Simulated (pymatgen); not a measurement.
# Which form of CoNi₂S₄?

CoNi₂S₄ is shown here in two structures: cubic Fd3̄m with a = 9.387 Å, and monoclinic P2/m with a = 5.181 Å, b = 3.368 Å, c = 5.918 Å and β = 92.6°; both cells were computed by DFT. Both X-ray powder patterns were calculated from the crystal structure from 0° to 25° for Mo Kα radiation (0.7107 Å) (kinematic theory, neutral, spherical atoms, B factors of 0.6 to 1.0 Å²). Lines under 2 % of the strongest are left out.

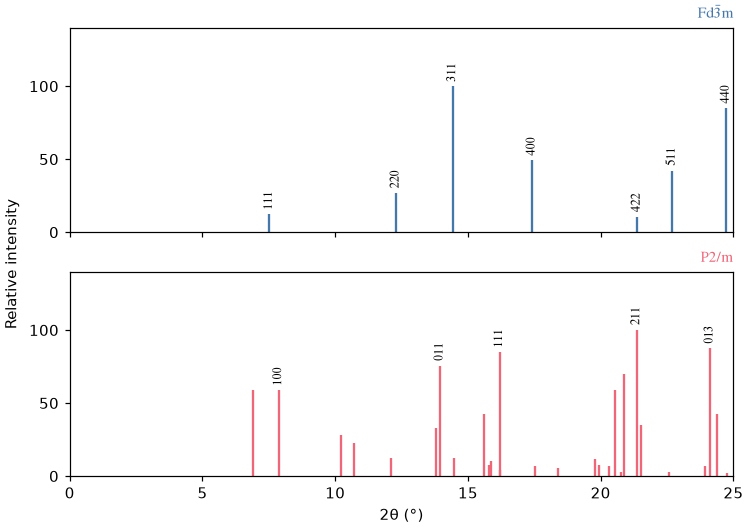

A line at 24.12° (87 %) points to P2/m: Fd3̄m has none within 0.6° of it. Both take about 14.8 Å³ an atom, so the density would hardly tell them apart. The simulation doesn't tell which of the two is stable.

Wall times of the underlying runs (pymatgen, X-ray powder pattern, CoNi2S4): 2 runs, 1.9 to 2.5 s each, on 1 thread of AMD EPYC 7R43 (Zen 3), shared host.
